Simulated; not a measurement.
# Al(H2O)F3 (AlF3H2O): one molecule under many settings

Aim: run Al(H2O)F3 (AlF3H2O) under a spread of inputs, and see what each costs and gives.

Computed with an electronic-structure code, Gaussian basis. Level: the settings change from run to run.

**1. The geometry**

An earlier PBE0-D4/def2-SVP relaxation fixed the geometry.

7 atoms, charge 0, spin multiplicity 1.

Atoms are counted from 1 here; the program's logs count them from 0.

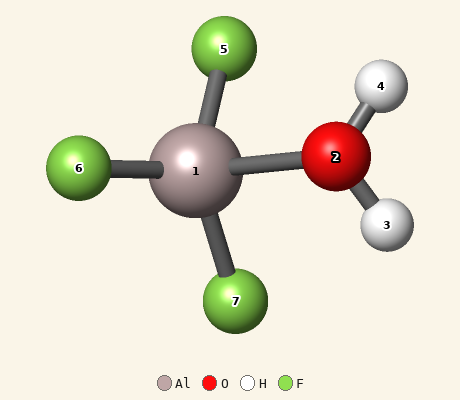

The geometry (aluminium light grey, oxygen red, hydrogen white, fluorine green); atoms are numbered from 1 in the order of the file.

**2. PBE/STO-3G**

Set apart from the defaults: atoms shaken by 0.03 Å, finite nuclei.

Contents of in.yaml:

```yaml
crystal:
  periodic: [false, false, false]
  atoms:
    - {symbol: Al, position_ang: [-0.013002, 0.015305, -0.816545]}
    - {symbol: O, position_ang: [-0.161600, 0.264566, 1.070741]}
    - {symbol: H, position_ang: [-0.623265, -0.459214, 1.525315]}
    - {symbol: H, position_ang: [0.680833, 0.320439, 1.461143]}
    - {symbol: F, position_ang: [1.615078, -0.022187, -0.875568]}
    - {symbol: F, position_ang: [-0.772531, 1.319047, -1.543369]}
    - {symbol: F, position_ang: [-0.831481, -1.438877, -0.835391]}
basis:
  gaussian: {orbitals: STO-3G, nuclear_model: gaussian}
hamiltonian: {xc: {name: PBE}}
scf: {omitted_lower_state_checks: [starts]}
output: {forces: true}
```

Run with:

```sh
$ dft run in.yaml --threads 4 --pin off --events-out ev --progress --plain --max-ram 3916MiB
```

The log of the run:

```text
Functional definition: PBE
  name "PBE"
  cite "Perdew, Burke & Ernzerhof, Phys. Rev. Lett. 77, 3865 (1996) doi:10.1103/PhysRevLett.77.3865"
  parent pbe
  parameter kappa = 0.804
  parameter beta = 0.06672455060314922
  exchange = pbe_x(kappa = kappa, mu = beta*pi^2/3)
  correlation = pbe_c(beta = beta)
these checks for a lower state are left out or cut short: starts
412 factors; integrals over basis functions are off by at most 2.5e-5 eV
mean field evaluation 1: about -16585.4512 eV, gradient 2.9e1 eV
mean field evaluation 2: about -16581.7316 eV, gradient 4.6e1 eV
mean field evaluation 4: about -16588.7842 eV, gradient 1.5e0 eV
mean field evaluation 8: about -16588.7594 eV, gradient 2.3e-2 eV
mean field -16588.75935304 eV, -609.6256619594 hartree, gradient 2.0e-5 eV, S^2 0.000000; 0 other end points of the search recorded, 0 dependent functions left out
the calculation of the forces begins
reference -16588.75937001 eV, -609.6256625829 hartree; 25, 25 occupied and 6, 6 virtual orbitals, 412 factors
Total energy: -16588.75937001 eV, -609.6256625829 hartree
Atom 0 at    -0.013002     0.015305    -0.816545 Å, force    -1.546957     0.126353    -1.216927 eV/Å
Atom 1 at    -0.161600     0.264566     1.070741 Å, force    -4.147359     2.172255    -3.414051 eV/Å
Atom 2 at    -0.623265    -0.459214     1.525315 Å, force    -1.167118    -2.186479     1.304943 eV/Å
Atom 3 at     0.680833     0.320439     1.461143 Å, force     5.353651     0.168906     2.654733 eV/Å
Atom 4 at     1.615078    -0.022187    -0.875568 Å, force     1.037341    -0.001882     0.124713 eV/Å
Atom 5 at    -0.772531     1.319047    -1.543369 Å, force     0.323704    -0.521921     0.434570 eV/Å
Atom 6 at    -0.831481    -1.438877    -0.835391 Å, force     0.146737     0.242768     0.112019 eV/Å
Dipole moment:     0.098140    -0.102964     0.976944 e Å
Checks for a lower state left out: starts
```

Wall time 0.35 s (4 threads of Arm Neoverse V2, shared host).

Largest force 5.978 eV/Å, dipole 4.74 D.

**3. BHLYP/def2-mTZVPP**

Set apart from the defaults: a grid of angular degree 47, relativity set to none.

Contents of in.yaml:

```yaml
crystal:
  periodic: [false, false, false]
  atoms:
    - {symbol: Al, position_ang: [-0.017430, 0.028402, -0.834042]}
    - {symbol: O, position_ang: [-0.158045, 0.264021, 1.094406]}
    - {symbol: H, position_ang: [-0.610641, -0.499424, 1.483620]}
    - {symbol: H, position_ang: [0.725058, 0.315570, 1.489854]}
    - {symbol: F, position_ang: [1.649549, 0.017909, -0.855228]}
    - {symbol: F, position_ang: [-0.788670, 1.317571, -1.532852]}
    - {symbol: F, position_ang: [-0.799822, -1.444050, -0.845759]}
basis:
  gaussian: {orbitals: def2-mTZVPP, final_grid: {core_spheres: 20, valence_spheres: 16, degree: 47}}
hamiltonian: {xc: {name: BHLYP}, pseudopotentials: {relativity: none}}
```

The command is unchanged.

The log of the run:

```text
Functional definition: BHLYP
  name "BHLYP"
  cite "Becke, J. Chem. Phys. 98, 1372 (1993) doi:10.1063/1.464304"
  cite "Becke, Phys. Rev. A 38, 3098 (1988) doi:10.1103/PhysRevA.38.3098"
  cite "Lee, Yang & Parr, Phys. Rev. B 37, 785 (1988) doi:10.1103/PhysRevB.37.785"
  parameter a = 0.5
  exchange = (1 - a)*b88_x + a*exact_x
  correlation = lyp_c
1159 factors; their error is unknown
mean field evaluation 1: about -16828.9271 eV, gradient 6.7e1 eV
mean field evaluation 2: about -16827.3113 eV, gradient 7.9e1 eV
mean field evaluation 4: about -16835.2759 eV, gradient 1.8e0 eV
mean field evaluation 8: about -16835.2822 eV, gradient 2.6e-2 eV
mean field -16835.46178840 eV, -618.6918092378 hartree, gradient 5.2e-5 eV, S^2 0.000000; 0 other end points of the search recorded, 0 dependent functions left out
reference -16835.46193614 eV, -618.6918146673 hartree; 25, 25 occupied and 103, 103 virtual orbitals, 1159 factors
Total energy: -16835.46193614 eV, -618.6918146673 hartree
```

Run time: 1.2 s. Hardware: 4 threads of Arm Neoverse V2, shared host.

**4. revPBE0/6-31G***

Options: charge -1, multiplicity 2, the search for lower states set to light.

Changes to in.yaml since step 3:

```diff
@@ -11,3 +11,7 @@
 basis:
-  gaussian: {orbitals: def2-mTZVPP, final_grid: {core_spheres: 20, valence_spheres: 16, degree: 47}}
-hamiltonian: {xc: {name: BHLYP}, pseudopotentials: {relativity: none}}
+  gaussian: {orbitals: "6-31G*"}
+total_charge: -1
+magnetization: {spin_polarized: true, initial_magnetization: 1}
+hamiltonian: {xc: {name: revPBE0}}
+scf: {lower_state_search: light}
+output: {forces: true}
```

The command is unchanged.

The log of the run:

```text
Functional definition: revPBE0
  name "revPBE0"
  cite "Zhang & Yang, Phys. Rev. Lett. 80, 890 (1998) doi:10.1103/PhysRevLett.80.890"
  cite "Adamo & Barone, J. Chem. Phys. 110, 6158 (1999) doi:10.1063/1.478522"
  cite "Perdew, Burke & Ernzerhof, Phys. Rev. Lett. 77, 3865 (1996) doi:10.1103/PhysRevLett.77.3865"
  parameter a = 0.25
  parameter kappa = 1.245
  parameter beta = 0.06672455060314922
  exchange = (1 - a)*pbe_x(kappa = kappa, mu = beta*pi^2/3) + a*exact_x
  correlation = pbe_c(beta = beta)
729 factors; integrals over basis functions are off by at most 7.0e-4 eV
mean field evaluation 1: about -16823.3729 eV, gradient 2.0e1 eV
mean field evaluation 2: about -16822.8371 eV, gradient 2.7e1 eV
mean field evaluation 4: about -16824.9287 eV, gradient 4.7e-1 eV
mean field evaluation 8: about -16825.1209 eV, gradient 2.5e-1 eV
mean field evaluation 16: about -16825.1213 eV, gradient 5.2e-4 eV
mean field -16825.12131472 eV, -618.3118038392 hartree, gradient 4.0e-5 eV, S^2 0.751315; 0 other end points of the search recorded, 0 dependent functions left out
the calculation of the forces begins
reference -16825.12135949 eV, -618.3118054842 hartree; 26, 25 occupied and 57, 58 virtual orbitals, 729 factors
Total energy: -16825.12135949 eV, -618.3118054842 hartree
Atom 0 at    -0.017430     0.028402    -0.834042 Å, force     0.117292    -0.179507     1.640987 eV/Å
Atom 1 at    -0.158045     0.264021     1.094406 Å, force    -1.253622     2.033362    -1.424753 eV/Å
Atom 2 at    -0.610641    -0.499424     1.483620 Å, force    -1.017358    -1.821044     0.869429 eV/Å
Atom 3 at     0.725058     0.315570     1.489854 Å, force     2.099904     0.068820     0.880663 eV/Å
Atom 4 at     1.649549     0.017909    -0.855228 Å, force     0.730669    -0.045794    -0.620381 eV/Å
Atom 5 at    -0.788670     1.317571    -1.532852 Å, force    -0.367200     0.609282    -0.725317 eV/Å
Atom 6 at    -0.799822    -1.444050    -0.845759 Å, force    -0.309685    -0.665120    -0.620629 eV/Å
Dipole moment:     0.005386    -0.014239     0.087532 e Å
```

It took 1.9 s on 4 threads of Arm Neoverse V2, shared host.

Largest force 2.781 eV/Å, ⟨S²⟩ 0.751.

**5. rPW86-PBE/STO-3G**

This run has multiplicity 3, high accuracy.

Changes to in.yaml since step 4:

```diff
@@ -11,7 +11,6 @@
 basis:
-  gaussian: {orbitals: "6-31G*"}
-total_charge: -1
-magnetization: {spin_polarized: true, initial_magnetization: 1}
-hamiltonian: {xc: {name: revPBE0}}
-scf: {lower_state_search: light}
-output: {forces: true}
+  gaussian: {orbitals: STO-3G}
+magnetization: {spin_polarized: true, initial_magnetization: 2}
+hamiltonian: {xc: {name: rPW86-PBE}}
+accuracy: high
+scf: {omitted_lower_state_checks: [starts]}
```

Launched as before.

The log of the run:

```text
Functional definition: rPW86-PBE
  name "rPW86-PBE"
  cite "Murray, Lee & Langreth, J. Chem. Theory Comput. 5, 2754 (2009) doi:10.1021/ct900365q"
  cite "Perdew, Burke & Ernzerhof, Phys. Rev. Lett. 77, 3865 (1996) doi:10.1103/PhysRevLett.77.3865"
  parent pbe
  exchange = rpw86_x
  correlation = pbe_c
these checks for a lower state are left out or cut short: starts
638 factors; integrals over basis functions are off by at most 6.2e-9 eV
mean field evaluation 1: about -16616.2951 eV, gradient 1.3e1 eV
mean field evaluation 2: about -16610.3549 eV, gradient 2.8e1 eV
mean field evaluation 4: about -16615.3654 eV, gradient 1.5e1 eV
mean field evaluation 8: about -16617.4779 eV, gradient 1.4e-3 eV
mean field -16617.47790722 eV, -610.6810493592 hartree, gradient 4.4e-8 eV, S^2 2.000911; 0 other end points of the search recorded, 0 dependent functions left out
reference -16617.47791437 eV, -610.6810496219 hartree; 26, 24 occupied and 5, 7 virtual orbitals, 638 factors
Total energy: -16617.47791437 eV, -610.6810496219 hartree
Checks for a lower state left out: starts
```

It took 3.8 s on 4 threads of Arm Neoverse V2, shared host.

⟨S²⟩ 2.001.

**6. The runs in one table**

| level | charge | multiplicity | geometry | functions | energy (eV) | time |
| --- | --- | --- | --- | --- | --- | --- |
| PBE/STO-3G | 0 | 1 | shaken | 31 | -16588.759 | 0.35 s |
| BHLYP/def2-mTZVPP | 0 | 1 | relaxed | 128 | -16835.462 | 1.2 s |
| revPBE0/6-31G* | -1 | 2 | relaxed | 83 | -16825.121 | 1.9 s |
| rPW86-PBE/STO-3G | 0 | 3 | relaxed | 31 | -16617.478 | 3.8 s |

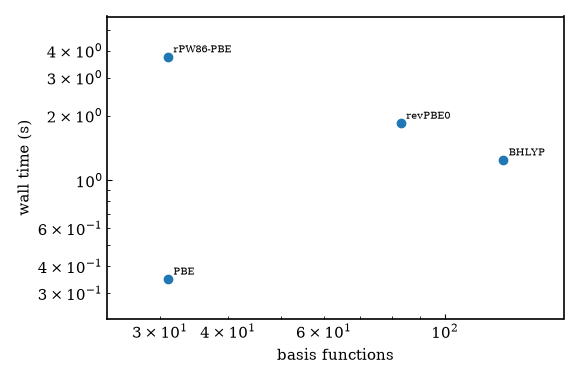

Wall time against the number of basis functions (shared host).

**7. Results**

| quantity | value |
| --- | --- |
| runs | 4 |
| quickest | PBE/STO-3G, 0.35 s |
| slowest | rPW86-PBE/STO-3G, 3.8 s |

**Reading.** The runs differ in state or geometry as well as level, so their energies can't be set against each other. rPW86-PBE/STO-3G took 11 times as long as PBE/STO-3G. The jobs differ in tasks and options as well as level.
